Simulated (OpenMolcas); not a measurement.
# Ir⁴⁺ among point charges: CASSCF and CASPT2 levels and susceptibility

How does a field of 5 point charges split the states of Ir⁴⁺, and what χT follows?

Program: OpenMolcas 26.06. Level of theory: state-averaged CASSCF and CASPT2, spin-orbit coupling by RASSI with atomic mean-field integrals. These are calculated values, not measurements, unless marked.

### 1 Starting point

* Species: Ir⁴⁺ (iridium, Z = 77, 73 electrons)
* Basis: ANO-RCC-VDZP [7s6p4d2f], 59 functions
* Scalar Hamiltonian: DKH2, point nucleus
* Inactive shells: 1s 2s 2p 3s 3p 3d 4s 4p 4d 4f 5s 5p
* Active space: 5 electrons in 5 orbitals (5d)
* Some configurations of this space: 5d5
* Orbitals: optimised for each spin and parity, averaged over all roots

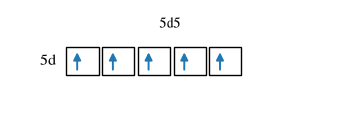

Occupation of the outer shells (arrows by Hund's rule).

The ion sits among 5 point charges of -2 e arranged as a trigonal bipyramid (D3h), 2.47 Å from the ion, with the axial distance 2.841 Å.

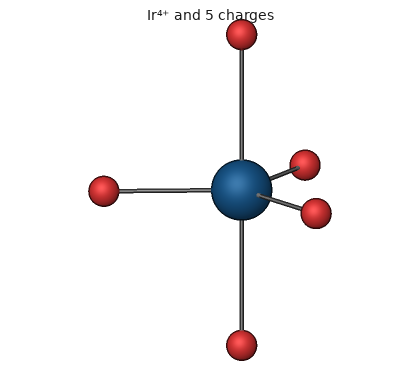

The ion and the point charges (red).

Each step is its own input file, run in one work folder so that later steps find the files of earlier ones. Labels, J, g values, rates, χT and fits are worked out afterwards by a script from the matrices that RASSI stores.

### 2 GATEWAY and SEWARD: basis and integrals

Input file a.inp:

```
&GATEWAY
Coord
1

Ir 0.0 0.0 0.0
Basis=ANO-RCC-VDZP
Group=NoSym
NoMove
AngMom=0.0 0.0 0.0
AMFI
XField
5 Angstrom 0
2.470000 0.000000 0.000000 -2.000000
-1.235000 2.139083 0.000000 -2.000000
-1.235000 -2.139083 0.000000 -2.000000
0.000000 0.000000 2.840500 -2.000000
0.000000 0.000000 -2.840500 -2.000000
&SEWARD
```

Run with:

```bash
OMP_NUM_THREADS=1 MOLCAS_MEM=1689 MOLCAS_PROJECT=a pymolcas a.inp > a.log
```

Output:

```text
Basis set label: IR.ANO-RCC...7S6P4D2F.

      Electronic valence basis set:
      ------------------
      Associated Effective Charge  77.000000 au
      Associated Actual Charge     77.000000 au
      Nuclear Model: Point charge

      Shell  nPrim  nBasis  Cartesian Spherical Contaminant
         s      24       7        X
         p      21       6        X
         d      15       4                 X
         f      11       2                 X
                  Relativistic Douglas-Kroll-Hess integrals:
                    - DKH order of Hamiltonian: 2
                    - DKH order of Properties : 0
                  Atomic mean-field integrals
```

### 3 CASSCF: sextets, 1 root

Input file a.inp:

```
&RASSCF
FileOrb=start.orb
Symmetry=1
Spin=6
nActEl=5 0 0
Inactive=34
Ras2=5
CIRoot=1 1 1
SDav=1
CIMx=300
Iter=120 100
PrWF=0.3
OrbListing=Nothing
MaxOrb=0
>>> COPY $Project.JobIph JOB001
```

Run with:

```bash
OMP_NUM_THREADS=1 MOLCAS_MEM=1689 MOLCAS_PROJECT=a pymolcas a.inp > a.log
```

start.orb holds the contracted functions of the basis, ordered by shell, or the orbitals of the step before.

Output:

```text
Wave function specifications:
      -----------------------------

      Number of closed shell electrons          68
      Number of electrons in active shells       5
      Max number of holes in RAS1 space          0
      Max nr of electrons in RAS3 space          0
      Number of inactive orbitals               34
      Number of active orbitals                  5
      Number of secondary orbitals              20
      Spin quantum number                      2.5
      State symmetry                             1
Orbital specifications:
      -----------------------

      Symmetry species                           1
                                                 a
      Frozen orbitals                            0
      Inactive orbitals                         34
      Active orbitals                            5
      RAS1 orbitals                              0
      RAS2 orbitals                              5
      RAS3 orbitals                              0
      Secondary orbitals                        20
      Deleted orbitals                           0
      Number of basis functions                 59
      Number of CSFs                             1
      Number of root(s) required                 1
      Iter CI   SX   CI       RASSCF       Energy    max ROT     max BLB   max BLB  Level Ln srch  Step   QN
          iter iter root      energy       change     param      element    value   shift minimum  type update
 Nr of preliminary CI iterations:   1
      Total energies have been shifted. Add               -17000.00 au
        1   1    8    1  -815.06341686    0.00E+00   2.00E-01*  37  50 1  3.64E-01*  0.00   0.00    SX    NO
        2   1    7    1  -815.41684684   -3.53E-01*  1.65E-02   34  47 1  1.48E-01*  0.00   0.00    SX    NO
        3   1    6    1  -815.43316064   -1.63E-02*  1.56E-02   27  56 1  4.68E-02*  0.00   0.00    SX    NO
        4   1    6    1  -815.43538094   -2.22E-03*  7.35E-03   34  47 1  2.12E-02*  0.00   0.00    SX    NO
        5   1    6    1  -815.43586605   -4.85E-04*  2.44E-03   27  56 1  9.93E-03*  0.00   0.68    QN   YES
        6   1    4    1  -815.43601234   -1.46E-04*  4.30E-05   27  56 1  1.64E-04*  0.00   1.01    QN   YES
        7   1    3    1  -815.43601238   -3.45E-08*  2.14E-06   34  47 1  9.77E-06   0.00   1.02    QN   YES
        8   1    2    1  -815.43601238   -1.09E-10  -6.47E-07   34  47 1  1.40E-06   0.00   2.50    QN   YES
      Convergence after  8 iterations
        9   1    2    1  -815.43601238   -1.09E-11  -6.47E-07   32  39 1 -2.08E-07   0.00   2.50    QN   YES
      Natural orbitals and occupation numbers for root  1
      sym 1:   1.000000   1.000000   1.000000   1.000000   1.000000
::    RASSCF root number  1 Total energy: -17815.43601238
```

### 4 Reference wave functions, quartets, 24 roots

Input file a.inp:

```
&RASSCF
FileOrb=start.orb
Symmetry=1
Spin=4
nActEl=5 0 0
Inactive=34
Ras2=5
CIRoot=24 24 1
SDav=24
CIMx=300
Iter=120 100
PrWF=0.3
OrbListing=Nothing
MaxOrb=0
>>> COPY $Project.JobIph JOB002
```

Output (excerpt; [...] marks lines left out):

```text
[...]
      Number of active orbitals                  5
[...]
      Spin quantum number                      1.5
[...]
      Active orbitals                            5
[...]
      Number of CSFs                            24
      Number of root(s) required                24
[...]
      Convergence after  7 iterations
[...]
      Natural orbitals and occupation numbers for root  1
      sym 1:   1.066172   0.933828   0.467821   1.528886   1.003293
      Natural orbitals and occupation numbers for root  2
      sym 1:   0.933828   1.528886   1.066172   0.467821   1.003293
      Natural orbitals and occupation numbers for root  3
      sym 1:   0.905884   1.094116   1.000000   1.094116   0.905884
::    RASSCF root number  1 Total energy: -17815.31168663
::    RASSCF root number  2 Total energy: -17815.31168662
::    RASSCF root number  3 Total energy: -17815.31001481
[...]
::    RASSCF root number 21 Total energy: -17815.22483684
::    RASSCF root number 22 Total energy: -17815.22483684
::    RASSCF root number 23 Total energy: -17815.22436790
::    RASSCF root number 24 Total energy: -17815.22436790
```

### 5 Reference wave functions, doublets, 75 roots

Input file a.inp:

```
&RASSCF
FileOrb=start.orb
Symmetry=1
Spin=2
nActEl=5 0 0
Inactive=34
Ras2=5
CIRoot=75 75 1
SDav=75
CIMx=300
Iter=120 100
PrWF=0.3
OrbListing=Nothing
MaxOrb=0
>>> COPY $Project.JobIph JOB003
```

Run with:

```bash
OMP_NUM_THREADS=1 MOLCAS_MEM=1689 MOLCAS_PROJECT=a pymolcas a.inp > a.log
```

Output (excerpt; [...] marks lines left out):

```text
[...]
      Number of active orbitals                  5
[...]
      Spin quantum number                      0.5
[...]
      Active orbitals                            5
[...]
      Number of CSFs                            75
      Number of root(s) required                75
[...]
      Convergence after  7 iterations
[...]
      Natural orbitals and occupation numbers for root  1
      sym 1:   1.339785   1.015301   0.714053   0.590780   1.340080
      Natural orbitals and occupation numbers for root  2
      sym 1:   1.340080   0.714052   1.015302   0.590781   1.339785
      Natural orbitals and occupation numbers for root  3
      sym 1:   1.211003   0.913671   0.913671   0.750652   1.211003
::    RASSCF root number  1 Total energy: -17815.25655595
::    RASSCF root number  2 Total energy: -17815.25655595
::    RASSCF root number  3 Total energy: -17815.25555454
[...]
::    RASSCF root number 27 Total energy: -17815.21246192
::    RASSCF root number 28 Total energy: -17815.21217936
::    RASSCF root number 29 Total energy: -17815.21217936
::    RASSCF root number 30 Total energy: -17815.21185391
```

### 6 RASSI: spin-orbit coupling between the states

Input file a.inp:

```
&RASSI
NrOfJobIphs=3 1 24 75
1
1 2 3 4 5 6 7 8 9 10 11 12 13 14 15 16 17 18 19 20 21 22 23 24
1 2 3 4 5 6 7 8 9 10 11 12 13 14 15 16 17 18 19 20 21 22 23 24 25 26 27
28 29 30 31 32 33 34 35 36 37 38 39 40 41 42 43 44 45 46 47 48 49 50 51
52 53 54 55 56 57 58 59 60 61 62 63 64 65 66 67 68 69 70 71 72 73 74 75
IphNames
JOB001
JOB002
JOB003
EJob
SpinOrbit
DIPRint=1.0
SOCoupling=1000.0
Subsets=2
Property=9
'ANGMOM' 1 'ANGMOM' 2 'ANGMOM' 3 'MLTPL  1' 1 'MLTPL  1' 2 'MLTPL  1' 3
'AMFI' 1 'AMFI' 2 'AMFI' 3
SOProperty=3
'ANGMOM' 1 'ANGMOM' 2 'ANGMOM' 3
```

Output:

```text
SPIN-FREE ENERGIES:
  (Shifted by EMIN (a.u.) =     -17815.4360123795)

 SF State       Relative EMIN(au)   Rel lowest level(eV)    D:o, cm**(-1)      L_eff

     1             0.0000000000        0.0000000000              0.0000         0.0
     2             0.1243257545        3.3830761255          27286.3491         3.8
     3             0.1243257545        3.3830761255          27286.3491         3.8
     4             0.1259975679        3.4285684858          27653.2698         4.0
     5             0.1260949664        3.4312188357          27674.6463         4.0
     6             0.1268166926        3.4508580046          27833.0469         4.0
     7             0.1268166926        3.4508580046          27833.0469         4.0
     8             0.1269603458        3.4547670080          27864.5751         4.0
     9             0.1269603458        3.4547670080          27864.5751         4.0
    10             0.1272183979        3.4617889640          27921.2110         4.0
    11             0.1484936945        4.0407192760          32590.5989         1.0
    12             0.1502622970        4.0888454021          32978.7622         1.6
    13             0.1502622970        4.0888454021          32978.7622         1.6
    14             0.1555038687        4.2314758335          34129.1543         2.0
    15             0.1555439181        4.2325656348          34137.9441         1.9
    16             0.1555439192        4.2325656627          34137.9443         1.9
    17             0.1564135976        4.2562308181          34328.8167         2.0
    18             0.1564135976        4.2562308181          34328.8167         2.0
    26             0.1794564275        4.8832581642          39386.1333         5.8
    27             0.1794564281        4.8832581804          39386.1334         5.8
    28             0.1804578408        4.9105080077          39605.9181         5.9
    29             0.1805342200        4.9125863909          39622.6814         5.9
    30             0.1805914934        4.9141448803          39635.2514         6.0
    31             0.1805914934        4.9141448803          39635.2514         6.0
    32             0.1809038455        4.9226444124          39703.8048         5.9
    33             0.1809038455        4.9226444124          39703.8048         5.9
    34             0.1818658395        4.9488216041          39914.9381         6.0
    35             0.1819931439        4.9522857337          39942.8782         6.0
    36             0.1819947000        4.9523280767          39943.2197         6.0
    37             0.1823742764        4.9626568775          40026.5271         6.0
    38             0.1823742764        4.9626568775          40026.5271         6.0
    39             0.2026608037        5.5146814074          44478.9052         2.5
    40             0.2026608037        5.5146814074          44478.9052         2.5
    41             0.2028233259        5.5191038613          44514.5747         2.7
    42             0.2028233272        5.5191038960          44514.5750         2.7
    43             0.2076108145        5.6493780630          45565.3070         2.0
    19             0.2099962779        5.7142898288          46088.8557         3.0
    44             0.2105283173        5.7287673587          46205.6248         3.3
    45             0.2106294715        5.7315199039          46227.8256         3.3
    20             0.2108920318        5.7386645332          46285.4509         3.0
Eigenvalues of complex Hamiltonian:
   -----------------------------------
  (Shifted by EMIN (a.u.) =     -17815.4360123795)

 SO State       Relative EMIN(au)   Rel lowest level(eV)    D:o, cm**(-1)     J-value

     1            -0.0186063830        0.0000000000              0.0000         2.1
     2            -0.0186063830        0.0000000000              0.0000         2.1
     3            -0.0185410340        0.0017782375             14.3425         2.5
     4            -0.0185410340        0.0017782375             14.3425         2.5
     5            -0.0184609212        0.0039582163             31.9252         1.2
     6            -0.0184609212        0.0039582163             31.9252         1.2
     7             0.0754425606        2.5592021288          20641.3572         2.1
     8             0.0754425606        2.5592021288          20641.3572         2.1
     9             0.0802987572        2.6913459716          21707.1692         2.5
    10             0.0802987572        2.6913459716          21707.1692         2.5
    11             0.0816450666        2.7279809162          22002.6499         1.3
    12             0.0816450666        2.7279809162          22002.6499         1.3
    13             0.1029149939        3.3067651229          26670.8594         2.6
    14             0.1029149939        3.3067651229          26670.8594         2.6
    15             0.1032211130        3.3150950490          26738.0448         3.2
    16             0.1032211130        3.3150950490          26738.0448         3.2
    17             0.1036082002        3.3256282281          26823.0006         3.4
    18             0.1036082002        3.3256282281          26823.0006         3.4
    19             0.1054213060        3.3749653501          27220.9313         3.9
    20             0.1054213060        3.3749653501          27220.9313         3.9
    21             0.1061648387        3.3951979064          27384.1179         1.6
    22             0.1061648387        3.3951979064          27384.1179         1.6
    23             0.1082040510        3.4506876979          27831.6732         4.7
    24             0.1082040510        3.4506876979          27831.6732         4.7
    25             0.1089771513        3.4717248293          28001.3491         1.9
    26             0.1089771513        3.4717248293          28001.3491         1.9
    27             0.1090841297        3.4746358595          28024.8282         4.4
    28             0.1090841297        3.4746358595          28024.8282         4.4
    29             0.1094958449        3.4858392025          28115.1892         3.4
    30             0.1094958449        3.4858392025          28115.1892         3.4
    31             0.1095966366        3.4885818845          28137.3105         4.2
    32             0.1095966366        3.4885818845          28137.3105         4.2
    33             0.1107811607        3.5208144268          28397.2835         3.6
    34             0.1107811607        3.5208144268          28397.2835         3.6
    35             0.1114522360        3.5390753166          28544.5675         3.5
    36             0.1114522360        3.5390753166          28544.5675         3.5
    37             0.1119135972        3.5516295932          28645.8245         2.0
    38             0.1119135972        3.5516295932          28645.8245         2.0
    39             0.1135358884        3.5957743873          29001.8763         3.5
    40             0.1135358884        3.5957743873          29001.8763         3.5
    41             0.1140716444        3.6103530493          29119.4611         3.2
Weights of the five most important spin-orbit-free states for each spin-orbit state.

 SO State  Total energy (au)           Spin-free states, spin, and weights
 -------------------------------------------------------------------------------------------------------
    1        -0.018606       1 2.5  0.8698   11 1.5  0.0450   12 1.5  0.0237   13 1.5  0.0237    2 1.5  0.0055
    2        -0.018606       1 2.5  0.8698   11 1.5  0.0450   12 1.5  0.0237   13 1.5  0.0237    2 1.5  0.0055
    3        -0.018541       1 2.5  0.8716   11 1.5  0.0673   13 1.5  0.0215   12 1.5  0.0215   43 0.5  0.0046
    4        -0.018541       1 2.5  0.8716   11 1.5  0.0673   13 1.5  0.0215   12 1.5  0.0215   43 0.5  0.0046
    5        -0.018461       1 2.5  0.8733   13 1.5  0.0321   12 1.5  0.0321   16 1.5  0.0172   15 1.5  0.0172
    6        -0.018461       1 2.5  0.8733   13 1.5  0.0321   12 1.5  0.0321   16 1.5  0.0172   15 1.5  0.0172
    7         0.075443      39 0.5  0.0806   40 0.5  0.0806    4 1.5  0.0726    5 1.5  0.0722    3 1.5  0.0714
    8         0.075443      39 0.5  0.0806   40 0.5  0.0806    4 1.5  0.0726    5 1.5  0.0722    3 1.5  0.0714
    9         0.080299      10 1.5  0.0947   43 0.5  0.0840   46 0.5  0.0826   11 1.5  0.0691   12 1.5  0.0651
   10         0.080299      10 1.5  0.0947   43 0.5  0.0840   46 0.5  0.0826   11 1.5  0.0691   12 1.5  0.0651
   11         0.081645       6 1.5  0.1168    7 1.5  0.1168   44 0.5  0.0693   45 0.5  0.0685   16 1.5  0.0486
   12         0.081645       6 1.5  0.1168    7 1.5  0.1168   44 0.5  0.0693   45 0.5  0.0685   16 1.5  0.0486
```

Time for these steps: 43 s (1 thread, shared host).

Spin-free states, with their symmetry labels:

```tsv
state	degeneracy	E (cm-1)	free-ion L (%)
6A1	1	0	S (100)
4E	2	27286	G (90)
4A2	1	27653	G (99)
4A1	1	27675	G (99)
4E	2	27833	G (100)
4E	2	27865	G (100)
4A1	1	27921	G (100)
4A2	1	32591	P (100)
4E	2	32979	P (70)
4A1	1	34129	D (100)
4E	2	34138	D (77)
4E	2	34329	D (100)
2E	2	39386	I (92)
2A1	1	39606	I (95)
2A2	1	39623	I (95)
2E	2	39635	I (96)
2E	2	39704	I (97)
2A1	1	39915	I (100)
doublet	2	39943	I (100)
2E	2	40027	I (100)
2E	2	44479	D (67)
2E	2	44515	D (73)
2A1	1	45565	D (100)
4A2	1	46089	F (100)
```

With spin-orbit coupling:

```json
{"E (cm-1)": "0.0", "Degeneracy": "2", "Label": "E3/2", "2S+1": "6", "g": "0.00 0.00 5.83"}
{"E (cm-1)": "14.3", "Degeneracy": "2", "Label": "E1/2", "2S+1": "6", "g": "1.95 5.84 5.84"}
{"E (cm-1)": "31.9", "Degeneracy": "2", "Label": "E1/2", "2S+1": "6", "g": "0.00 0.00 9.73"}
{"E (cm-1)": "20641", "Degeneracy": "2", "Label": "E3/2", "2S+1": "4", "g": "0.00 0.00 3.02"}
{"E (cm-1)": "21707", "Degeneracy": "2", "Label": "E1/2", "2S+1": "4", "g": "1.35 3.06 3.06"}
{"E (cm-1)": "22003", "Degeneracy": "2", "Label": "E1/2", "2S+1": "4", "g": "0.01 0.01 4.92"}
{"E (cm-1)": "26671", "Degeneracy": "2", "Label": "E1/2", "2S+1": "4", "g": "0.01 0.01 5.64"}
{"E (cm-1)": "26738", "Degeneracy": "2", "Label": "E3/2", "2S+1": "4", "g": "0.00 0.00 2.54"}
{"E (cm-1)": "26823", "Degeneracy": "2", "Label": "E1/2", "2S+1": "4", "g": "0.99 3.79 3.79"}
{"E (cm-1)": "27221", "Degeneracy": "2", "Label": "E1/2", "2S+1": "4", "g": "0.57 4.08 4.08"}
{"E (cm-1)": "27384", "Degeneracy": "2", "Label": "E1/2", "2S+1": "4", "g": "0.00 0.00 7.45"}
{"E (cm-1)": "27832", "Degeneracy": "2", "Label": "E3/2", "2S+1": "4", "g": "0.00 0.00 3.67"}
{"E (cm-1)": "28001", "Degeneracy": "2", "Label": "E1/2", "2S+1": "4", "g": "0.00 0.00 13.47"}
{"E (cm-1)": "28025", "Degeneracy": "2", "Label": "E1/2", "2S+1": "4", "g": "0.14 0.14 5.84"}
{"E (cm-1)": "28115", "Degeneracy": "2", "Label": "E3/2", "2S+1": "4", "g": "0.00 0.00 10.90"}
{"E (cm-1)": "28137", "Degeneracy": "2", "Label": "E1/2", "2S+1": "4", "g": "0.08 0.08 8.14"}
{"E (cm-1)": "28397", "Degeneracy": "2", "Label": "E1/2", "2S+1": "4", "g": "0.63 0.63 1.56"}
{"E (cm-1)": "28545", "Degeneracy": "2", "Label": "E1/2", "2S+1": "4", "g": "0.11 0.11 5.00"}
{"E (cm-1)": "28646", "Degeneracy": "2", "Label": "E3/2", "2S+1": "4", "g": "0.00 0.00 4.53"}
{"E (cm-1)": "29002", "Degeneracy": "2", "Label": "E1/2", "2S+1": "4", "g": "0.94 2.77 2.77"}
{"E (cm-1)": "29119", "Degeneracy": "2", "Label": "E1/2", "2S+1": "4", "g": "0.09 0.09 8.67"}
{"E (cm-1)": "29290", "Degeneracy": "2", "Label": "E3/2", "2S+1": "4", "g": "0.00 0.00 4.11"}
{"E (cm-1)": "29431", "Degeneracy": "2", "Label": "E1/2", "2S+1": "4", "g": "1.76 4.43 4.43"}
{"E (cm-1)": "29703", "Degeneracy": "2", "Label": "E1/2", "2S+1": "4", "g": "0.05 0.05 6.34"}
```

The table of states holds 24 of 66 computed; the rest, higher up, is left out. Labels of spin-orbit levels are those of the rotation subgroup (D3 for D3h). Principal g values are given for doublets only; a zero marks a field direction without first-order Zeeman splitting.

Powder χT (cm³ K/mol): 1.53 at 2 K, 2.22 at 5 K, 3.07 at 10 K, 3.74 at 20 K, 4.06 at 50 K, 4.12 at 100 K, 4.13 at 150 K, 4.13 at 200 K, 4.14 at 250 K, 4.14 at 300 K.

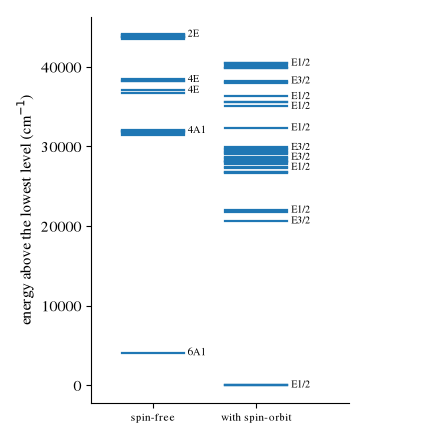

The states in the field without (left) and with (right) spin-orbit coupling.

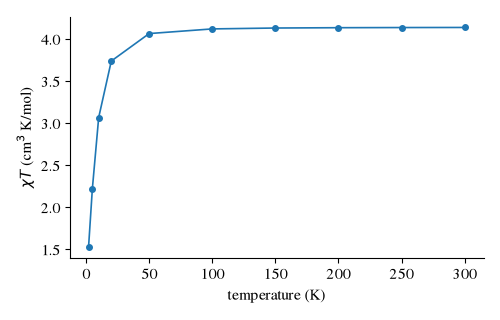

χT against temperature.

Orbitals of the lowest block (energies include the constant potential of the surroundings):

```tsv
shell	space	energy (hartree)	mean occupation	⟨r²⟩ (bohr²)
1s	inactive	-2805.9184	2.000	0.000388
2s	inactive	-496.3725	2.000	0.00633
2p	inactive	-433.2401	6.000	0.00529
3s	inactive	-118.2853	2.000	0.0413
3p	inactive	-99.3802	6.000	0.0421
3d	inactive	-77.5601	10.000	0.0352
4s	inactive	-26.2678	2.000	0.203
4p	inactive	-19.9221	6.000	0.229
4d	inactive	-11.7744	10.000	0.264
4f	inactive	-2.7136	14.000	0.341
5s	inactive	-3.8976	2.000	1.10
5p	inactive	-2.1142	6.000	1.42
5d	RAS2		5.000	2.48
```

[end of part 1 of 2]

Timing: of two timed runs behind this, the shorter took 37 s of wall time and the longer 43 s, on one thread (processor not recorded).
